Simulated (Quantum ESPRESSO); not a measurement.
# Electron bands of ZrS₂

ZrS₂ (space group P3̄m1, No. 164), a = 3.691 Å and c = 6.041 Å. The bands below were calculated in Quantum ESPRESSO with the PBE functional (a plane-wave cutoff of 789 eV). Dots are the computed points. Zero is the top of the valence band.

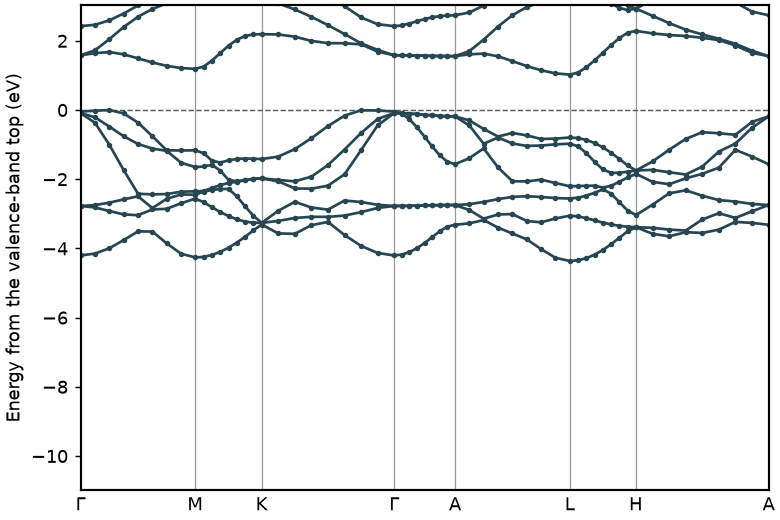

**Where on the path does the valence band peak?** Between Γ and M (about 25 % of the way from Γ). Another maximum, between Γ and K (about 25 % of the way from Γ), lies only 8 meV lower.

**Where is the bottom of the conduction band?** At L.

**Is the gap on this path direct, and how large is it?** Indirect, 1.02 eV; the smallest vertical gap is 1.63 eV.

PBE as a rule gives too small a gap, so the measured one is probably larger.

Wall times in the study that this comes from, which may hold more runs than are used here (Quantum ESPRESSO's pw.x, PBE, ZrS2, 3 atoms, cutoff 58 Ry), all on 4 MPI ranks of Arm Neoverse V1, shared host:

| run | k-mesh | wall time |
| --- | --- | --- |
| SCF | 6×6×4 | 9.4 s |
| bands at fixed density | – | 8.5 s |

Each time is that of one step. Some steps read the files of earlier runs, which need not all be listed here.

[This study's Quantum ESPRESSO runs used version 7.5.]
